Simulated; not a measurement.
# C24H18O8S4: one molecule under many settings

How do the results and run time of C24H18O8S4 respond when the settings are drawn wide?

Program: an electronic-structure code, Gaussian basis. Level of theory: the settings change from run to run. These are calculated values, not measurements.

### Step 1. The geometry

An earlier PBE-D4/def2-SVP relaxation fixed the geometry.

SMILES `c1sc(-c2sc(-c3sc(-c4scc5c4OCCO5)c4c3OCCO4)c3c2OCCO3)c2c1OCCO2`, 54 atoms, charge 0, spin multiplicity 1.

Atoms are counted from 1 here; the program's logs count them from 0.

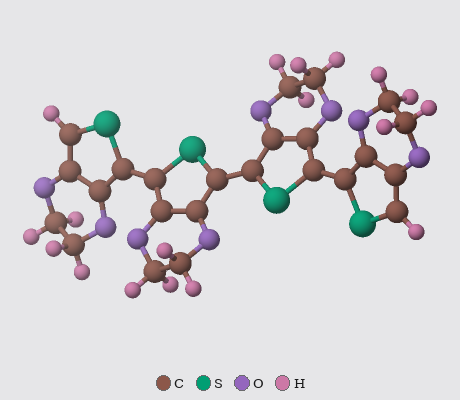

The geometry (carbon brown, sulfur teal, oxygen purple, hydrogen pink).

### Step 2. BHLYP/6-31G*

Set apart from the defaults: density fitting with def2-universal-jkfit, a grid of angular degree 47, D4 dispersion, the search for lower states set to light.

Contents of in.yaml:

```yaml
crystal:
  periodic: [false, false, false]
  atoms:
    - {symbol: C, position_ang: [-6.203207, 3.139087, -0.197231]}
    - {symbol: S, position_ang: [-4.487308, 3.109340, 0.047769]}
    - {symbol: C, position_ang: [-4.412556, 1.356908, -0.061341]}
    - {symbol: C, position_ang: [-3.162549, 0.655244, 0.077695]}
    - {symbol: S, position_ang: [-1.674428, 1.331296, -0.572796]}
    - {symbol: C, position_ang: [-0.705010, -0.015397, 0.011512]}
    - {symbol: C, position_ang: [0.716139, -0.079380, -0.159179]}
    - {symbol: S, position_ang: [1.691887, -1.401999, 0.469306]}
    - {symbol: C, position_ang: [3.183117, -0.715129, -0.161539]}
    - {symbol: C, position_ang: [4.447817, -1.374460, 0.040913]}
    - {symbol: S, position_ang: [4.597824, -3.122805, -0.047856]}
    - {symbol: C, position_ang: [6.297337, -3.081433, 0.293567]}
    - {symbol: C, position_ang: [6.740998, -1.781739, 0.449709]}
    - {symbol: C, position_ang: [5.691456, -0.809409, 0.316347]}
    - {symbol: O, position_ang: [5.901800, 0.525796, 0.499735]}
    - {symbol: C, position_ang: [7.284223, 0.866887, 0.405152]}
    - {symbol: C, position_ang: [8.140137, -0.095141, 1.219454]}
    - {symbol: O, position_ang: [8.034069, -1.430379, 0.720852]}
    - {symbol: C, position_ang: [2.921980, 0.488615, -0.813392]}
    - {symbol: C, position_ang: [1.541704, 0.846417, -0.799511]}
    - {symbol: O, position_ang: [1.064351, 1.986022, -1.384200]}
    - {symbol: C, position_ang: [1.999739, 2.555866, -2.303722]}
    - {symbol: C, position_ang: [3.404029, 2.567427, -1.711342]}
    - {symbol: O, position_ang: [3.864049, 1.241198, -1.451526]}
    - {symbol: C, position_ang: [-1.531221, -0.942527, 0.649045]}
    - {symbol: C, position_ang: [-2.905719, -0.565942, 0.699163]}
    - {symbol: O, position_ang: [-3.843319, -1.315651, 1.347286]}
    - {symbol: C, position_ang: [-3.395546, -2.651352, 1.578514]}
    - {symbol: C, position_ang: [-1.978572, -2.667073, 2.139468]}
    - {symbol: O, position_ang: [-1.056746, -2.096917, 1.206593]}
    - {symbol: C, position_ang: [-5.692369, 0.844499, -0.267068]}
    - {symbol: C, position_ang: [-6.707442, 1.859344, -0.332682]}
    - {symbol: O, position_ang: [-8.028050, 1.563552, -0.525148]}
    - {symbol: C, position_ang: [-8.222925, 0.233753, -1.011792]}
    - {symbol: C, position_ang: [-7.355138, -0.763281, -0.254857]}
    - {symbol: O, position_ang: [-5.969204, -0.479570, -0.443553]}
    - {symbol: H, position_ang: [-6.758752, 4.081918, -0.235103]}
    - {symbol: H, position_ang: [6.887427, -4.000670, 0.370279]}
    - {symbol: H, position_ang: [7.607322, 0.850811, -0.661954]}
    - {symbol: H, position_ang: [7.383625, 1.900865, 0.790336]}
    - {symbol: H, position_ang: [7.824620, -0.062012, 2.288581]}
    - {symbol: H, position_ang: [9.210982, 0.182002, 1.158107]}
    - {symbol: H, position_ang: [1.650074, 3.585276, -2.514847]}
    - {symbol: H, position_ang: [1.996490, 1.973801, -3.254302]}
    - {symbol: H, position_ang: [3.411368, 3.163132, -0.768943]}
    - {symbol: H, position_ang: [4.122971, 3.019691, -2.422524]}
    - {symbol: H, position_ang: [-3.431405, -3.233547, 0.628365]}
    - {symbol: H, position_ang: [-4.105015, -3.104149, 2.298778]}
    - {symbol: H, position_ang: [-1.945740, -2.098779, 3.097702]}
    - {symbol: H, position_ang: [-1.638286, -3.704007, 2.327937]}
    - {symbol: H, position_ang: [-9.298082, 0.002368, -0.877703]}
    - {symbol: H, position_ang: [-7.982036, 0.188095, -2.099702]}
    - {symbol: H, position_ang: [-7.603998, -0.734416, 0.831742]}
    - {symbol: H, position_ang: [-7.522911, -1.792045, -0.630086]}
basis:
  gaussian: {orbitals: "6-31G*", fitting: {mean_field: def2-universal-jkfit}, final_grid: {core_spheres: 20, valence_spheres: 16, degree: 47}}
hamiltonian: {xc: {name: BHLYP}, dispersion: d4}
scf: {lower_state_search: light}
output: {forces: true}
```

Run with:

```console
> dft run in.yaml --threads 2 --pin off --events-out ev --progress --plain --max-ram 32768MiB --backend cuda --devices 0, --max-vram 18GiB
```

The log of the run, cut to the lines that bear on the results:

```text
Functional definition: BHLYP
  name "BHLYP"
  cite "Becke, J. Chem. Phys. 98, 1372 (1993) doi:10.1063/1.464304"
  cite "Becke, Phys. Rev. A 38, 3098 (1988) doi:10.1103/PhysRevA.38.3098"
  cite "Lee, Yang & Parr, Phys. Rev. B 37, 785 (1988) doi:10.1103/PhysRevB.37.785"
[...]
3252 factors; integrals over basis functions are off by at most 6.9e-2 eV
[...]
mean field -84868.43771207 eV, -3118.8575600254 hartree, gradient 3.7e-5 eV, S^2 0.000000; 0 other end points of the search recorded, 0 dependent functions left out
[...]
reference -84868.43814544 eV, -3118.8575759514 hartree; 145, 145 occupied and 447, 447 virtual orbitals, 3252 factors
Total energy: -84871.42653710 eV, -3118.9673973193 hartree
Atom 0 at    -6.203207     3.139087    -0.197231 Å, force    -0.591017    -0.799903    -0.117324 eV/Å
Atom 1 at    -4.487308     3.109340     0.047769 Å, force    -0.432655    -0.482008    -0.085154 eV/Å
Atom 2 at    -4.412556     1.356908    -0.061341 Å, force    -1.325968    -0.196486    -0.119567 eV/Å
Atom 3 at    -3.162549     0.655244     0.077695 Å, force     0.568194    -1.112085     0.442356 eV/Å
Atom 4 at    -1.674428     1.331296    -0.572796 Å, force    -0.159725    -0.648433     0.372758 eV/Å
Atom 5 at    -0.705010    -0.015397     0.011512 Å, force    -1.023525    -0.594130     0.481178 eV/Å
Atom 6 at     0.716139    -0.079380    -0.159179 Å, force     1.023282     0.603544    -0.456137 eV/Å
[...]
Atom 38 at     7.607322     0.850811    -0.661954 Å, force    -0.297263    -0.016270     0.796233 eV/Å
Atom 39 at     7.383625     1.900865     0.790336 Å, force    -0.115883    -0.778833    -0.255829 eV/Å
Atom 40 at     7.824620    -0.062012     2.288581 Å, force     0.216600    -0.086249    -0.817870 eV/Å
Atom 41 at     9.210982     0.182002     1.158107 Å, force    -0.790272    -0.240287     0.003957 eV/Å
Atom 42 at     1.650074     3.585276    -2.514847 Å, force     0.238496    -0.768009     0.207780 eV/Å
Atom 43 at     1.996490     1.973801    -3.254302 Å, force    -0.033973     0.396642     0.752743 eV/Å
Atom 44 at     3.411368     3.163132    -0.768943 Å, force     0.001506    -0.505859    -0.684696 eV/Å
Atom 45 at     4.122971     3.019691    -2.422524 Å, force    -0.522176    -0.386521     0.511058 eV/Å
Atom 46 at    -3.431405    -3.233547     0.628365 Å, force     0.019640     0.495523     0.691061 eV/Å
Atom 47 at    -4.105015    -3.104149     2.298778 Å, force     0.516215     0.386982    -0.515901 eV/Å
Atom 48 at    -1.945740    -2.098779     3.097702 Å, force     0.010672    -0.385273    -0.757186 eV/Å
Atom 49 at    -1.638286    -3.704007     2.327937 Å, force    -0.233725     0.774223    -0.190057 eV/Å
Atom 50 at    -9.298082     0.002368    -0.877703 Å, force     0.800288     0.203080    -0.059194 eV/Å
Atom 51 at    -7.982036     0.188095    -2.099702 Å, force    -0.156329     0.092030     0.831257 eV/Å
Atom 52 at    -7.603998    -0.734416     0.831742 Å, force     0.241113     0.003575    -0.816298 eV/Å
Atom 53 at    -7.522911    -1.792045    -0.630086 Å, force     0.164151     0.773524     0.245377 eV/Å
Dipole moment:    -0.016152     0.013818     0.026648 e Å
```

Wall time 19 s (1 × H100 (card shared with other runs) with 2 threads of AMD EPYC 7R13, shared host); peak host memory 1.9 GiB.

Largest force 1.346 eV/Å, dipole 0.16 D.

### Step 3. PBE0/6-31G

Set apart from the defaults: atoms shaken by 0.15 Å, a grid of angular degree 11, D3(BJ) dispersion.

Contents of in.yaml:

```yaml
crystal:
  periodic: [false, false, false]
  atoms:
    - {symbol: C, position_ang: [-6.175909, 3.021804, -0.409537]}
    - {symbol: S, position_ang: [-4.385448, 3.136667, 0.118108]}
    - {symbol: C, position_ang: [-4.269923, 1.036091, 0.205389]}
    - {symbol: C, position_ang: [-3.203140, 0.480715, -0.132282]}
    - {symbol: S, position_ang: [-1.489537, 1.378899, -0.380248]}
    - {symbol: C, position_ang: [-0.707164, -0.217756, 0.011318]}
    - {symbol: C, position_ang: [0.796645, -0.231496, -0.311001]}
    - {symbol: S, position_ang: [1.693599, -1.590465, 0.566223]}
    - {symbol: C, position_ang: [3.442550, -0.846416, -0.223396]}
    - {symbol: C, position_ang: [4.583249, -1.508186, 0.212689]}
    - {symbol: S, position_ang: [4.743207, -3.048760, -0.326933]}
    - {symbol: C, position_ang: [6.454705, -3.059759, 0.671339]}
    - {symbol: C, position_ang: [6.735453, -1.903942, 0.561528]}
    - {symbol: C, position_ang: [5.625627, -0.719080, 0.177153]}
    - {symbol: O, position_ang: [6.040283, 0.826505, 0.774447]}
    - {symbol: C, position_ang: [7.415128, 0.784307, 0.366776]}
    - {symbol: C, position_ang: [7.950917, -0.129834, 1.142163]}
    - {symbol: O, position_ang: [8.060098, -1.438551, 0.406451]}
    - {symbol: C, position_ang: [2.896590, 0.411481, -0.824231]}
    - {symbol: C, position_ang: [1.762471, 0.696505, -0.882972]}
    - {symbol: O, position_ang: [1.184946, 1.886713, -1.363658]}
    - {symbol: C, position_ang: [2.025289, 2.540096, -2.307078]}
    - {symbol: C, position_ang: [3.496875, 2.620726, -1.764338]}
    - {symbol: O, position_ang: [4.025359, 1.182311, -1.339187]}
    - {symbol: C, position_ang: [-1.281945, -0.996168, 0.823030]}
    - {symbol: C, position_ang: [-2.811597, -0.466155, 0.647358]}
    - {symbol: O, position_ang: [-3.711615, -1.100680, 1.261804]}
    - {symbol: C, position_ang: [-3.146944, -2.582740, 1.791326]}
    - {symbol: C, position_ang: [-1.713929, -2.703822, 2.169640]}
    - {symbol: O, position_ang: [-0.906735, -2.086009, 0.995260]}
    - {symbol: C, position_ang: [-5.676445, 0.548255, 0.098769]}
    - {symbol: C, position_ang: [-6.795735, 1.685152, -0.212745]}
    - {symbol: O, position_ang: [-7.862955, 1.620457, -0.196370]}
    - {symbol: C, position_ang: [-8.370516, 0.177078, -0.803899]}
    - {symbol: C, position_ang: [-7.169122, -0.873570, -0.278914]}
    - {symbol: O, position_ang: [-5.928307, -0.504025, -0.414507]}
    - {symbol: H, position_ang: [-6.797146, 4.153681, -0.027744]}
    - {symbol: H, position_ang: [6.840059, -3.822955, 0.323335]}
    - {symbol: H, position_ang: [7.751277, 0.826334, -0.607576]}
    - {symbol: H, position_ang: [7.440737, 1.891497, 1.166599]}
    - {symbol: H, position_ang: [7.909925, 0.043022, 2.564946]}
    - {symbol: H, position_ang: [9.315337, 0.221266, 1.286195]}
    - {symbol: H, position_ang: [1.687210, 3.754634, -2.311994]}
    - {symbol: H, position_ang: [2.005444, 1.789429, -3.157176]}
    - {symbol: H, position_ang: [3.460654, 3.045753, -0.757134]}
    - {symbol: H, position_ang: [4.102410, 3.190891, -2.559771]}
    - {symbol: H, position_ang: [-3.299169, -3.219620, 0.823561]}
    - {symbol: H, position_ang: [-4.062542, -3.028045, 2.498054]}
    - {symbol: H, position_ang: [-1.913883, -2.305356, 3.050728]}
    - {symbol: H, position_ang: [-1.769581, -3.626748, 2.273597]}
    - {symbol: H, position_ang: [-8.880323, 0.103415, -0.855316]}
    - {symbol: H, position_ang: [-7.881057, 0.298318, -2.023845]}
    - {symbol: H, position_ang: [-7.769502, -0.697984, 0.933105]}
    - {symbol: H, position_ang: [-7.692298, -1.916784, -0.753743]}
basis:
  gaussian: {orbitals: 6-31G, final_grid: {core_spheres: 5, valence_spheres: 4, degree: 11}}
hamiltonian: {xc: {name: PBE0}, dispersion: d3bj}
scf: {omitted_lower_state_checks: [starts]}
```

The command is unchanged.

The log of the run, cut to the lines that bear on the results:

```text
Functional definition: PBE0
  name "PBE0"
  cite "Adamo & Barone, J. Chem. Phys. 110, 6158 (1999) doi:10.1063/1.478522"
  cite "Perdew, Burke & Ernzerhof, Phys. Rev. Lett. 77, 3865 (1996) doi:10.1103/PhysRevLett.77.3865"
  parent pbe
[...]
4785 factors; integrals over basis functions are off by at most 2.3e-4 eV
[...]
mean field -84754.10875660 eV, -3114.6560484067 hartree, gradient 3.0e-5 eV, S^2 0.000000; 0 other end points of the search recorded, 0 dependent functions left out
reference -84754.10884641 eV, -3114.6560517073 hartree; 145, 145 occupied and 231, 231 virtual orbitals, 4785 factors
Total energy: -84756.13751663 eV, -3114.7306039629 hartree
Checks for a lower state left out: starts
```

It took 15 s on 1 × H100 (card shared with other runs) with 2 threads of AMD EPYC 7R13, shared host; peak host memory 1.2 GiB.

(Continued in part 2 of 2.)
